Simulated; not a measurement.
# Spin waves in Gd

Gd in the cubic space group Im3̄m, a = 4.050 Å. Magnons computed with LDA with a Hubbard term (U − J = 6.0 eV on Gd, a chosen value on which the result depends), from exchange couplings between the atomic moments.

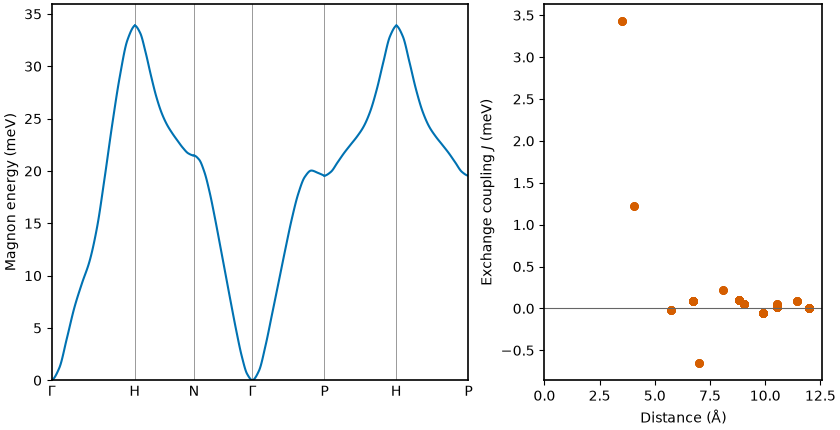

The order computed is ferromagnetic, with moments of 7.52 μB on Gd. It is the lowest of the few orders that were tried for this material, which needn't be the order found in nature. The one branch reaches up to 33.9 meV, at H. The right-hand panel shows the strongest couplings. The largest, 3.4 meV between Gd atoms 3.51 Å apart, favours parallel moments. Energies are minus the sum of J e·e′ over all pairs, each counted twice, with unit vectors e. Spin–orbit coupling, which would open a small gap at Γ, and the damping by electron–hole excitations are left out. In a metal that damping can wash out the upper part of the spectrum.

Gd normally takes another structure (P6₃/mmc).

The underlying crystal structure is not the ambient form of Gd, or its cell was measured under non-ambient conditions.

The run (SCF, exchange couplings and bands, from a saved state, LDA+U, spin-polarised, Gd, 1 atom, k-mesh 12×12×12, cutoff 420 eV) took 3.7 min on 2 threads of Arm Neoverse V2, shared host. The earlier runs whose files it reads are not counted.
